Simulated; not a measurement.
**Run report: Sn₄SiH, geometry relaxation (part 1 of 2)**

System: Sn₄SiH (slab, 6 atoms in the cell).
Method: DFT PBEsol, scalar-relativistic, plane waves, PAW, no spin polarisation.

The structure derives from an entry of the Crystallography Open Database. The input holds or restrains some coordinates. Forces given for the steps count only the free coordinates. It belongs to a series of runs on one base structure; here: SiH put at a hollow Sn-Sn-Sn site.

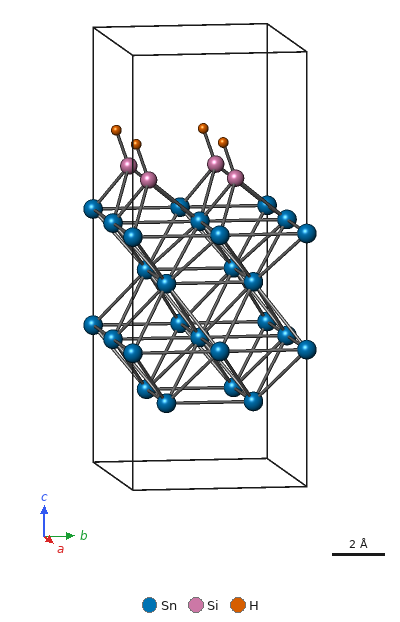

Fig. 1: The starting structure (ball-and-stick view of the 2 × 2 repeat of the cell, with the vacuum cut short, seen slightly off an axis). An atom can appear more than once, as a periodic image.

Input file
```yaml
crystal:
  lattice:
    - [3.4135078666, 0.0, 0.0]
    - [0.3483379104, 3.3956879502, 0.0]
    - [0.0, 0.0, 27.2917357796]
  atoms:
    - { symbol: Sn, position: [0.5, 0.5, 0.311449593] }
    - { symbol: Sn, position: [0.0, 0.0, 0.3952568406] }
    - { symbol: Sn, position: [0.5, 0.5, 0.4843719675] }
    - { symbol: Sn, position: [0.0, 0.0, 0.563258936] }
    - { symbol: Si, position: [0.3333333333, 0.3333333333, 0.6314114352] }
    - { symbol: H, position: [0.3509859902, 0.1861114865, 0.683808249] }
basis:
  ecutwfc: 420
kpoints:
  mp_grid: { grid: [9, 9, 1] }
hamiltonian:
  xc: pbesol
scf:
  occupations: { method: gaussian, width: 0.1 }
output:
  forces: true
  eigenvalues: true
  write_density: true
  write_potential: true
  elf: true
  volumetric_format: npy
relax:
  adjacent_minimum: "off"
  f_tol: 0.03
  max_steps: 70
  constraints: [{ sites: [0, 1] }]
efield:
  axis: 3
  dipole_correction: true
  ramp_width: 0.04
```

Hardware: 2 threads of Arm Neoverse V2, 24 GiB of memory available, shared host.

Launch command:
```bash
dft run input.yaml --threads 2 --pin off --max-ram 5120MiB --backend cpu --events-out ev --progress --plain --runs-dir out
```

Output
```
Engine: dft, aarch64-unknown-linux-gnu
Pseudopotentials: kind: paw
Pseudopotential: Sn, paw, valence charge 14, recommended cutoff 420 eV (normal), Sn.paw
Pseudopotential: Si, paw, valence charge 4, recommended cutoff 420 eV (normal), Si.paw
Pseudopotential: H, paw, valence charge 1, recommended cutoff 420 eV (normal), H.paw
Functional definition: PBEsol
  exchange = pbesol_x
  correlation = pbesol_c
Crystal: 6 atoms, lattice volume = 316.344 Å³
Basis set: ecut = 420 eV, 6249 PW (Γ), exchange–correlation on 48×48×384 points (8 copies of the dense FFT grid, shifted against one another)
Bands: 37, of which v1, the nominal top of the filled ones, is band 31 counted from 1 (30 counted from 0)
Symmetry: 1 space group operations
Space group: P1 (ITA 1), of the structure as read, at distance tolerance 6.8e-5 Å
k-points: 41 of 81 (time reversal used)
Non-local potential: Sn, projectors of the file, l = 0: 2, l = 1: 2, l = 2: 2, l = 3: 2
Non-local potential: Si, projectors of the file, l = 0: 2, l = 1: 2, l = 2: 2
Non-local potential: H, projectors of the file, l = 0: 2, l = 1: 1
PAW form: soft (Blöchl's): semilocal exchange-correlation on the pseudo side does not see the compensation charge
PAW frozen core: Sn, regenerated for the run's functional, and the local potential with it (the file was generated under x = pbe(κ = 0.804, μ = 0.2195149727645171), c = pbe(β = 0.06672455060314922))
PAW frozen core: Si, regenerated for the run's functional, and the local potential with it (the file was generated under x = pbe(κ = 0.804, μ = 0.2195149727645171), c = pbe(β = 0.06672455060314922))
PAW one-centre angular grid: Sn, 590 points (default); XC on 64 Gauss nodes
PAW one-centre angular grid: Si, 110 points (default); XC on 64 Gauss nodes
PAW one-centre angular grid: H, 110 points (default); XC on 64 Gauss nodes
Initial density: superposition of atomic densities (neutral atoms: chi_scale 0, normalization atom), corrected by the library's trained network
Initial wavefunctions: pseudopotential atomic-orbital guess
Functional: x = pbesol(κ = 0.804, μ = 0.12345679012345678), c = pbesol(β = 0.046)
SCF iter   1: F=—  HF=-24434.009891 eV  |F-HF|=—  |Δ(HF+E_count)|=         —  Δρ=2.62e-3  dr2=1.83e-1  ethr=1.77e-3  p=-0.041 e·Å  D=-2.36e-2 V/Å  ΔV_dip=0.64 eV  dr2_dipole=8.32e-2  V_vac-E_F(+/−)=4.75/4.10 eV  ⟨swp⟩=8.7  Hψ=7085  notcnv=0
efield: sawtooth ramp at fractional position 0.9776 (placed from the atoms, in the widest stretch of the axis that holds none; the zero of the levels goes with the place), width 0.0400; the density the first Hamiltonian is built on has a dipole p = -0.041 e·Å; the dipole correction subtracts the counter field D = -2.36e-2 V/Å, which shifts the + side's vacuum level by +0.64 eV against the − side's; the planar-averaged density in the ramp window peaks in size at 7.5e-6 e/Å³
preconditioner: auto → LDOS  [metal: Δε(μ)=0.023 eV  Ē_g=17.773 eV  σ=0.100 eV  W_gap=0.13  n_scr=54 (ndim 8)  ℏωp=16.3 eV  f_vac=0.530  D(μ)=4.47/eV (n_scr^D=12)  β→1.0]
SCF iter   2: F=—  HF=-24433.998337 eV  |F-HF|=—  |Δ(HF+E_count)|=   1.16e-2  Δρ=9.77e-4  dr2=8.30e-3  ethr=3.00e-4  p=-0.020 e·Å  D=-1.16e-2 V/Å  ΔV_dip=0.32 eV  dr2_dipole=8.56e-4  V_vac-E_F(+/−)=4.39/4.07 eV  ⟨swp⟩=1.6  Hψ=1909  notcnv=0  defer=44
SCF iter   3: F=—  HF=-24433.997777 eV  |F-HF|=—  |Δ(HF+E_count)|=   5.61e-4  Δρ=6.72e-4  dr2=3.25e-3  ethr=1.36e-5  p=-0.019 e·Å  D=-1.06e-2 V/Å  ΔV_dip=0.29 eV  dr2_dipole=2.85e-4  V_vac-E_F(+/−)=4.33/4.05 eV  ⟨swp⟩=2.0  Hψ=2737  notcnv=0  defer=44
SCF iter   4: F=—  HF=-24433.997087 eV  |F-HF|=—  |Δ(HF+E_count)|=   6.89e-4  Δρ=1.22e-4  dr2=1.51e-4  ethr=5.32e-6  p=-0.018 e·Å  D=-1.04e-2 V/Å  ΔV_dip=0.28 eV  dr2_dipole=5.96e-7  V_vac-E_F(+/−)=4.32/4.04 eV  ⟨swp⟩=2.0  Hψ=2710  notcnv=0  defer=44
iter 5 did not close the SCF: its close was put off for the readings that it lacked (scf_convergence_deferred on its scf_iter line)
SCF iter   5: F=-24433.997054 eV  HF=-24433.997071 eV  |F-HF|=1.70e-5  |Δ(HF+E_count)|=   1.58e-5  Δρ=2.94e-5  dr2=1.95e-5  ethr=2.48e-7  p=-0.019 e·Å  D=-1.06e-2 V/Å  ΔV_dip=0.29 eV  dr2_dipole=8.78e-7  V_vac-E_F(+/−)=4.32/4.03 eV  ⟨swp⟩=2.0  Hψ=2722  notcnv=0  defer=44
SCF iter   6: F=-24433.997069 eV  HF=-24433.997070 eV  |F-HF|=1.69e-6  |Δ(HF+E_count)|=   9.71e-7  Δρ=1.10e-5  dr2=1.79e-6  ethr=3.20e-8  p=-0.019 e·Å  D=-1.07e-2 V/Å  ΔV_dip=0.29 eV  dr2_dipole=5.36e-7  V_vac-E_F(+/−)=4.32/4.03 eV  ⟨swp⟩=18.3  Hψ=14861  notcnv=0
SCF 1 converged in 6 iterations: F = -24433.997069 eV  dr2 = 1.79e-6
  greatest PAW one-centre occupation: 0.992 electrons in one spin orbital (limit 2), on the Sn atom at site 3 (counted from 0), in its partial waves of l = 2
relax step   1: F+E_penalty+E_count = -24433.99706868 eV  Δ(F+E_penalty+E_count) = +0.000e0 eV  max|allowed force component| = 8.551e-1 eV/Å  Δτ_max = 0.0000 Å  (6 SCF iters, dr2 threshold 2.25e-5 eV, accepted)
Initial density: handed on by an earlier stage of this run
Initial wavefunctions: those handed on with the density
iter 1 solved again at ethr=1.39e-4 eV; its pass at ethr=3.10e-3 eV (dr2=8.45e-2 eV) is discarded
SCF iter   1: F=—  HF=-24434.236782 eV  |F-HF|=—  |Δ(HF+E_count)|=         —  Δρ=3.65e-3  dr2=8.81e-2  ethr=1.39e-4  p=-0.019 e·Å  D=-1.07e-2 V/Å  ΔV_dip=0.29 eV  dr2_dipole=2.51e-2  V_vac-E_F(+/−)=4.34/4.04 eV  ⟨swp⟩=1.6  Hψ=6288  notcnv=0  defer=57
efield: sawtooth ramp at fractional position 0.9776 (handed on by an earlier solve), width 0.0400; the density the first Hamiltonian is built on has a dipole p = -0.019 e·Å; the dipole correction subtracts the counter field D = -1.07e-2 V/Å, which shifts the + side's vacuum level by +0.29 eV against the − side's; the planar-averaged density in the ramp window peaks in size at 1.1e-6 e/Å³
preconditioner: auto → LDOS  [metal: Δε(μ)=0.031 eV  Ē_g=17.783 eV  σ=0.100 eV  W_gap=0.17  n_scr=54 (ndim 8)  ℏωp=16.3 eV  f_vac=0.532  D(μ)=3.47/eV (n_scr^D=12)  β→1.0]
SCF iter   2: F=—  HF=-24434.229629 eV  |F-HF|=—  |Δ(HF+E_count)|=   7.15e-3  Δρ=8.89e-4  dr2=3.16e-3  ethr=1.39e-4  p=-0.021 e·Å  D=-1.23e-2 V/Å  ΔV_dip=0.34 eV  dr2_dipole=1.93e-5  V_vac-E_F(+/−)=4.35/4.01 eV  ⟨swp⟩=2.0  Hψ=1759  notcnv=0  defer=57
SCF iter   3: F=—  HF=-24434.229399 eV  |F-HF|=—  |Δ(HF+E_count)|=   2.30e-4  Δρ=4.71e-4  dr2=1.27e-3  ethr=5.18e-6  p=-0.023 e·Å  D=-1.33e-2 V/Å  ΔV_dip=0.36 eV  dr2_dipole=2.19e-4  V_vac-E_F(+/−)=4.37/4.01 eV  ⟨swp⟩=2.1  Hψ=2740  notcnv=0  defer=57
SCF iter   4: F=—  HF=-24434.229093 eV  |F-HF|=—  |Δ(HF+E_count)|=   3.05e-4  Δρ=1.09e-4  dr2=1.16e-4  ethr=2.09e-6  p=-0.024 e·Å  D=-1.35e-2 V/Å  ΔV_dip=0.37 eV  dr2_dipole=3.25e-5  V_vac-E_F(+/−)=4.37/4.01 eV  ⟨swp⟩=2.0  Hψ=2405  notcnv=0  defer=57
SCF iter   5: F=-24434.229080 eV  HF=-24434.229086 eV  |F-HF|=6.05e-6  |Δ(HF+E_count)|=   7.77e-6  Δρ=2.86e-5  dr2=6.69e-6  ethr=7.49e-8  p=-0.024 e·Å  D=-1.36e-2 V/Å  ΔV_dip=0.37 eV  dr2_dipole=1.23e-6  V_vac-E_F(+/−)=4.38/4.00 eV  ⟨swp⟩=19.4  Hψ=15691  notcnv=0
SCF 2 converged in 5 iterations: F = -24434.229080 eV  dr2 = 6.69e-6
[... from here on the iterations of each SCF are left out, up to the last one ...]
relax step   2: F+E_penalty+E_count = -24434.22907967 eV  Δ(F+E_penalty+E_count) = -2.320e-1 eV  max|allowed force component| = 3.775e-1 eV/Å  Δτ_max = 0.1946 Å  (5 SCF iters, dr2 threshold 4.57e-5 eV, accepted)
efield: sawtooth ramp at fractional position 0.9776 (handed on by an earlier solve), width 0.0400; the density the first Hamiltonian is built on has a dipole p = -0.024 e·Å; the dipole correction subtracts the counter field D = -1.36e-2 V/Å, which shifts the + side's vacuum level by +0.37 eV against the − side's; the planar-averaged density in the ramp window peaks in size at 4.4e-7 e/Å³
preconditioner: auto → LDOS  [metal: Δε(μ)=0.036 eV  Ē_g=17.826 eV  σ=0.100 eV  W_gap=0.20  n_scr=54 (ndim 8)  ℏωp=16.3 eV  f_vac=0.537  D(μ)=2.28/eV (n_scr^D=8)  β→1.0]
SCF 3 converged in 7 iterations: F = -24434.354797 eV  dr2 = 1.73e-8
relax step   3: F+E_penalty+E_count = -24434.35479701 eV  Δ(F+E_penalty+E_count) = -1.257e-1 eV  max|allowed force component| = 2.917e-1 eV/Å  Δτ_max = 0.1949 Å  (7 SCF iters, dr2 threshold 8.91e-6 eV, accepted)
efield: sawtooth ramp at fractional position 0.9776 (handed on by an earlier solve), width 0.0400; the density the first Hamiltonian is built on has a dipole p = -0.024 e·Å; the dipole correction subtracts the counter field D = -1.40e-2 V/Å, which shifts the + side's vacuum level by +0.38 eV against the − side's; the planar-averaged density in the ramp window peaks in size at 5.3e-7 e/Å³
preconditioner: auto → LDOS  [metal: Δε(μ)=0.034 eV  Ē_g=17.870 eV  σ=0.100 eV  W_gap=0.19  n_scr=54 (ndim 8)  ℏωp=16.3 eV  f_vac=0.541  D(μ)=2.14/eV (n_scr^D=8)  β→1.0]
SCF 4 converged in 5 iterations: F = -24434.414155 eV  dr2 = 5.33e-7
relax step   4: F+E_penalty+E_count = -24434.41415485 eV  Δ(F+E_penalty+E_count) = -5.936e-2 eV  max|allowed force component| = 1.516e-1 eV/Å  Δτ_max = 0.2000 Å  (5 SCF iters, dr2 threshold 1.66e-5 eV, accepted)
efield: sawtooth ramp at fractional position 0.9776 (handed on by an earlier solve), width 0.0400; the density the first Hamiltonian is built on has a dipole p = -0.019 e·Å; the dipole correction subtracts the counter field D = -1.09e-2 V/Å, which shifts the + side's vacuum level by +0.30 eV against the − side's; the planar-averaged density in the ramp window peaks in size at 9.5e-7 e/Å³
preconditioner: auto → LDOS  [metal: Δε(μ)=0.037 eV  Ē_g=17.892 eV  σ=0.100 eV  W_gap=0.20  n_scr=54 (ndim 8)  ℏωp=16.3 eV  f_vac=0.543  D(μ)=2.30/eV (n_scr^D=8)  β→1.0]
SCF 5 converged in 5 iterations: F = -24434.444042 eV  dr2 = 4.86e-7
relax step   5: F+E_penalty+E_count = -24434.44404151 eV  Δ(F+E_penalty+E_count) = -2.989e-2 eV  max|allowed force component| = 1.997e-1 eV/Å  Δτ_max = 0.1945 Å  (5 SCF iters, dr2 threshold 6.21e-6 eV, accepted)
efield: sawtooth ramp at fractional position 0.9776 (handed on by an earlier solve), width 0.0400; the density the first Hamiltonian is built on has a dipole p = -0.019 e·Å; the dipole correction subtracts the counter field D = -1.09e-2 V/Å, which shifts the + side's vacuum level by +0.30 eV against the − side's; the planar-averaged density in the ramp window peaks in size at 9.0e-7 e/Å³
preconditioner: auto → LDOS  [metal: Δε(μ)=0.038 eV  Ē_g=17.902 eV  σ=0.100 eV  W_gap=0.21  n_scr=54 (ndim 8)  ℏωp=16.3 eV  f_vac=0.543  D(μ)=2.24/eV (n_scr^D=8)  β→1.0]
SCF 6 converged in 5 iterations: F = -24434.459042 eV  dr2 = 2.33e-6
  Residual-converged pass: ⟨swp⟩=1.1  Hψ=1691  notcnv=0  max |occ|·‖R‖ = 7.0e-9 eV (tolerance 1.0e-8 eV)  dr2=2.33e-6  dr2_onsite=8.13e-8  max |Δocc| = 1.7e-10
relax step   6: F+E_penalty+E_count = -24434.45904179 eV  Δ(F+E_penalty+E_count) = -1.500e-2 eV  max|allowed force component| = 4.797e-2 eV/Å  Δτ_max = 0.2000 Å  (5 SCF iters, dr2 threshold 1.08e-5 eV, accepted)
efield: sawtooth ramp at fractional position 0.9776 (handed on by an earlier solve), width 0.0400; the density the first Hamiltonian is built on has a dipole p = -0.018 e·Å; the dipole correction subtracts the counter field D = -1.02e-2 V/Å, which shifts the + side's vacuum level by +0.28 eV against the − side's; the planar-averaged density in the ramp window peaks in size at 9.9e-7 e/Å³
preconditioner: auto → LDOS  [metal: Δε(μ)=0.052 eV  Ē_g=17.909 eV  σ=0.100 eV  W_gap=0.28  n_scr=54 (ndim 8)  ℏωp=16.3 eV  f_vac=0.543  D(μ)=2.17/eV (n_scr^D=8)  β→1.0]
SCF 7 converged in 8 iterations: F = -24434.465702 eV  dr2 = 3.26e-10
relax step   7: F+E_penalty+E_count = -24434.46570152 eV  Δ(F+E_penalty+E_count) = -6.660e-3 eV  max|allowed force component| = 5.726e-2 eV/Å  Δτ_max = 0.1950 Å  (8 SCF iters, accepted)
efield: sawtooth ramp at fractional position 0.9776 (handed on by an earlier solve), width 0.0400; the density the first Hamiltonian is built on has a dipole p = -0.019 e·Å; the dipole correction subtracts the counter field D = -1.06e-2 V/Å, which shifts the + side's vacuum level by +0.29 eV against the − side's; the planar-averaged density in the ramp window peaks in size at 1.0e-6 e/Å³
preconditioner: auto → LDOS  [metal: Δε(μ)=0.085 eV  Ē_g=17.915 eV  σ=0.100 eV  W_gap=0.45  n_scr=54 (ndim 8)  ℏωp=16.3 eV  f_vac=0.544  D(μ)=2.17/eV (n_scr^D=8)  β→1.0]
SCF 8 converged in 8 iterations: F = -24434.468852 eV  dr2 = 2.33e-10
relax step   8: F+E_penalty+E_count = -24434.46885246 eV  Δ(F+E_penalty+E_count) = -3.151e-3 eV  max|allowed force component| = 5.417e-2 eV/Å  Δτ_max = 0.1954 Å  (8 SCF iters, accepted)
efield: sawtooth ramp at fractional position 0.9776 (handed on by an earlier solve), width 0.0400; the density the first Hamiltonian is built on has a dipole p = -0.018 e·Å; the dipole correction subtracts the counter field D = -1.02e-2 V/Å, which shifts the + side's vacuum level by +0.28 eV against the − side's; the planar-averaged density in the ramp window peaks in size at 1.1e-6 e/Å³
preconditioner: auto → LDOS  [metal: Δε(μ)=0.078 eV  Ē_g=17.916 eV  σ=0.100 eV  W_gap=0.42  n_scr=54 (ndim 8)  ℏωp=16.3 eV  f_vac=0.544  D(μ)=2.18/eV (n_scr^D=8)  β→1.0]
SCF 9 converged in 5 iterations: F = -24434.470422 eV  dr2 = 6.70e-7
  Residual-converged pass: ⟨swp⟩=1.0  Hψ=1683  notcnv=0  max |occ|·‖R‖ = 7.1e-9 eV (tolerance 1.0e-8 eV)  dr2=6.70e-7  dr2_onsite=1.37e-8  max |Δocc| = 1.7e-10
relax step   9: F+E_penalty+E_count = -24434.47042193 eV  Δ(F+E_penalty+E_count) = -1.569e-3 eV  max|allowed force component| = 5.071e-2 eV/Å  Δτ_max = 0.1269 Å  (5 SCF iters, dr2 threshold 2.63e-6 eV, accepted)
efield: sawtooth ramp at fractional position 0.9776 (handed on by an earlier solve), width 0.0400; the density the first Hamiltonian is built on has a dipole p = -0.019 e·Å; the dipole correction subtracts the counter field D = -1.08e-2 V/Å, which shifts the + side's vacuum level by +0.29 eV against the − side's; the planar-averaged density in the ramp window peaks in size at 1.1e-6 e/Å³
preconditioner: auto → LDOS  [metal: Δε(μ)=0.067 eV  Ē_g=17.916 eV  σ=0.100 eV  W_gap=0.35  n_scr=54 (ndim 8)  ℏωp=16.3 eV  f_vac=0.544  D(μ)=2.13/eV (n_scr^D=8)  β→1.0]
SCF 10 converged in 5 iterations: F = -24434.471617 eV  dr2 = 3.59e-7
relax step  10: F+E_penalty+E_count = -24434.47161733 eV  Δ(F+E_penalty+E_count) = -1.195e-3 eV  max|allowed force component| = 2.995e-2 eV/Å  Δτ_max = 0.0606 Å  (5 SCF iters, dr2 threshold 2.25e-6 eV, accepted)
efield: sawtooth ramp at fractional position 0.9776 (handed on by an earlier solve), width 0.0400; the density the first Hamiltonian is built on has a dipole p = -0.019 e·Å; the dipole correction subtracts the counter field D = -1.06e-2 V/Å, which shifts the + side's vacuum level by +0.29 eV against the − side's; the planar-averaged density in the ramp window peaks in size at 1.1e-6 e/Å³
preconditioner: auto → LDOS  [metal: Δε(μ)=0.070 eV  Ē_g=17.916 eV  σ=0.100 eV  W_gap=0.37  n_scr=54 (ndim 8)  ℏωp=16.3 eV  f_vac=0.544  D(μ)=2.14/eV (n_scr^D=8)  β→1.0]
SCF 11 converged in 3 iterations: F = -24434.471618 eV  dr2 = 6.62e-9
relax step  11: F+E_penalty+E_count = -24434.47161754 eV  Δ(F+E_penalty+E_count) = -2.108e-7 eV  max|allowed force component| = 2.993e-2 eV/Å  Δτ_max = 0.0000 Å  (3 SCF iters, accepted)
SCF iter   1: F=—  HF=-24434.472421 eV  |F-HF|=—  |Δ(HF+E_count)|=         —  Δρ=6.93e-4  dr2=2.22e-3  ethr=1.87e-5  p=-0.019 e·Å  D=-1.06e-2 V/Å  ΔV_dip=0.29 eV  dr2_dipole=3.73e-4  V_vac-E_F(+/−)=4.27/3.98 eV  ⟨swp⟩=3.6  Hψ=3819  notcnv=0  defer=54
efield: sawtooth ramp at fractional position 0.9776 (handed on by an earlier solve), width 0.0400; the density the first Hamiltonian is built on has a dipole p = -0.019 e·Å; the dipole correction subtracts the counter field D = -1.06e-2 V/Å, which shifts the + side's vacuum level by +0.29 eV against the − side's; the planar-averaged density in the ramp window peaks in size at 1.0e-6 e/Å³
preconditioner: auto → LDOS  [metal: Δε(μ)=0.091 eV  Ē_g=17.920 eV  σ=0.100 eV  W_gap=0.47  n_scr=54 (ndim 8)  ℏωp=16.3 eV  f_vac=0.545  D(μ)=2.18/eV (n_scr^D=8)  β→1.0]
SCF iter   2: F=—  HF=-24434.472138 eV  |F-HF|=—  |Δ(HF+E_count)|=   2.83e-4  Δρ=1.67e-4  dr2=1.96e-4  ethr=3.63e-6  p=-0.017 e·Å  D=-9.64e-3 V/Å  ΔV_dip=0.26 eV  dr2_dipole=6.26e-5  V_vac-E_F(+/−)=4.24/3.98 eV  ⟨swp⟩=2.0  Hψ=2083  notcnv=0  defer=52
SCF iter   3: F=—  HF=-24434.472106 eV  |F-HF|=—  |Δ(HF+E_count)|=   3.17e-5  Δρ=6.38e-5  dr2=3.90e-5  ethr=3.21e-7  p=-0.019 e·Å  D=-1.08e-2 V/Å  ΔV_dip=0.29 eV  dr2_dipole=6.00e-6  V_vac-E_F(+/−)=4.27/3.98 eV  ⟨swp⟩=2.1  Hψ=2614  notcnv=0  defer=52
SCF iter   4: F=—  HF=-24434.472146 eV  |F-HF|=—  |Δ(HF+E_count)|=   3.99e-5  Δρ=1.27e-5  dr2=6.49e-7  ethr=6.40e-8  p=-0.019 e·Å  D=-1.06e-2 V/Å  ΔV_dip=0.29 eV  dr2_dipole=4.55e-8  V_vac-E_F(+/−)=4.27/3.98 eV  ⟨swp⟩=2.1  Hψ=2217  notcnv=0  defer=52
SCF iter   5: F=-24434.472146 eV  HF=-24434.472146 eV  |F-HF|=1.02e-8  |Δ(HF+E_count)|=   9.31e-8  Δρ=3.29e-6  dr2=5.54e-8  ethr=1.64e-10  p=-0.019 e·Å  D=-1.06e-2 V/Å  ΔV_dip=0.29 eV  dr2_dipole=5.81e-9  V_vac-E_F(+/−)=4.27/3.98 eV  ⟨swp⟩=19.0  Hψ=13990  notcnv=0
SCF 12 converged in 5 iterations: F = -24434.472146 eV  dr2 = 5.54e-8
relax step  12: F+E_penalty+E_count = -24434.47214644 eV  Δ(F+E_penalty+E_count) = -5.289e-4 eV  max|allowed force component| = 2.119e-2 eV/Å  Δτ_max = 0.0307 Å  (5 SCF iters, accepted)
```

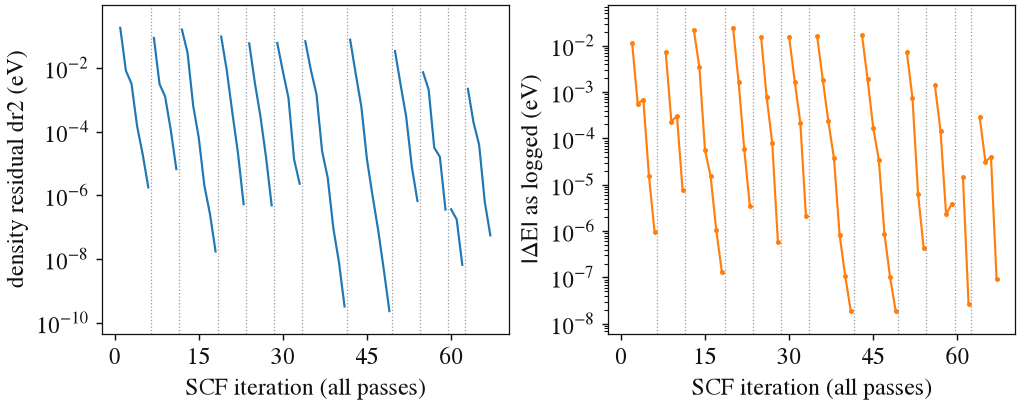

Fig. 2: Convergence of the self-consistent field: density residual dr2 and size of the energy change against the SCF iteration. The dotted lines part the SCF passes of the relaxation: geometry steps, rejected trials and re-solves on a re-selected basis. The 12 passes take 3 to 8 iterations each, 67 in all.

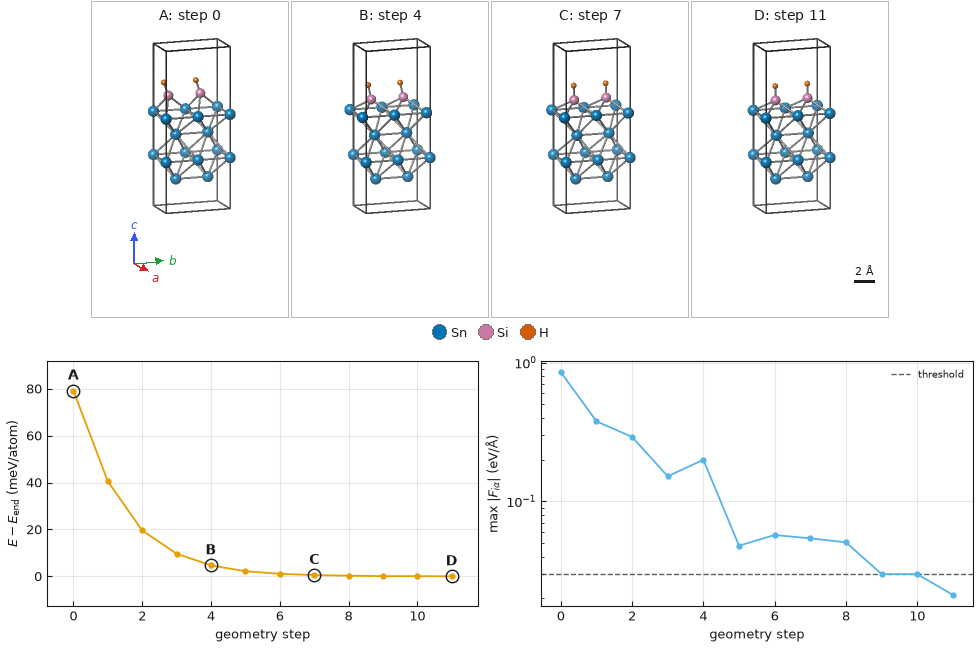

Fig. 3: Frames of the restrained relaxation (ball-and-stick view of the 1 × 2 repeat of the cell, with the vacuum cut short, seen slightly off an axis) above the curves, on which the letters mark them (the first geometry is step 0 here and step 1 in the log).

The PBEsol relaxation behind this (6 atoms in its input) took 4.9 min on 2 threads of Arm Neoverse V2. The machine was shared, so the time is rough. The program was a development build.
